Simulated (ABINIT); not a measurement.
Two runs on BaLiF3 (Pm-3m).

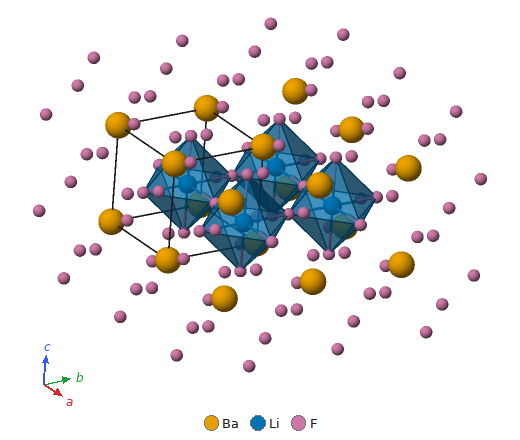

The structure (barium orange, lithium blue, fluorine pink). 2×2×1 cells are drawn. Some periodic images of atoms are drawn too.

```xyz
5
Lattice="3.9886 0.0000 0.0000 0.0000 3.9886 0.0000 0.0000 0.0000 3.9886" Properties=species:S:1:pos:R:3 pbc="T T T"
Ba    0.0000    0.0000    0.0000
Li    1.9943    1.9943    1.9943
F     0.0000    1.9943    1.9943
F     1.9943    1.9943    0.0000
F     1.9943    0.0000    1.9943
```

The cell and positions are those that the Materials Project relaxed with its own functionals (PBE, PBE+U or r2SCAN), kept fixed. Spin-orbit coupling is left out unless a run names it.

The first (ABINIT, G0W0 on LDA, norm-conserving files, 2×2×2 mesh, 59 bands, screening to 106.1 eV, Godby-Needs plasmon pole) moved the gap on the mesh from 6.55 eV to 10.01 eV.

Question: What gap does the second give (ABINIT, evGW on LDA, norm-conserving files, 2×2×2 mesh, 59 bands, screening to 106.1 eV, Godby-Needs plasmon pole, carried to self-consistency)?

11.46 eV, that is +1.45 eV from the first. Updating W too weakens the screening and widens the gap further.

The 2×2×2 mesh is coarse for this cell, which bears on the long-range parts of exchange and screening.

This is the ideal cubic cell; many perovskites, halides above all, are cubic only on average, and local tilts or off-centring can widen the gap.

Wall times in the study that this comes from, which may hold more runs than are used here (ABINIT, LDA, BaLiF3, 5 atoms, cutoff 36 Ha), all on 4 MPI ranks of Arm Neoverse N1, shared host:

| run | k-mesh | bands | screening cutoff | frequencies | runs | wall time |
| --- | --- | --- | --- | --- | --- | --- |
| SCF | 6×6×6 | – | – | – | 1 | 38 s |
| states at fixed density | 2×2×2 | 63 | – | – | 1 | 16 s |
| screening | 2×2×2 | 59 | 3.9 Ha | plasmon pole | 1 | 10 s |
| G0W0 self-energy | 2×2×2 | 59 | 3.9 Ha | plasmon pole | 1 | 5.6 s |
| screening, one cycle | 2×2×2 | 59 | 3.9 Ha | plasmon pole | 8 | 6.5 to 8 s each |
| evGW self-energy, one cycle | 2×2×2 | 59 | 3.9 Ha | plasmon pole | 4 | 30 to 31 s each |

Each time is that of one step. Some steps read the files of earlier runs, which need not all be listed here.

[Paths, hosts, dates, memory and timing lines, banners, echoed tables and standing remarks are left out of the program output.]

[Logs are printed without paths, hosts, clocks, repeated set-up lines and the standing remarks that a program may print on its own settings, such as how far it seeks lower states.]

[Runs of the session that timed out or met a known fault of the program may be left out.]

[Hosts, paths, dates, database ids (printed as entryN), source tags and the programs' standing remarks are cut or masked in the printed files.]

[G0W0 gaps are taken among the corrected bands and points alone; a level outside them can change the order at an edge.]

[Where the unnamed code stands beside ABINIT at settings called matched, ABINIT's density can come from a denser mesh and the files from another edition; pairs whose starting gaps differed by over 0.03 eV were left out, so agreement reads better than it is.]
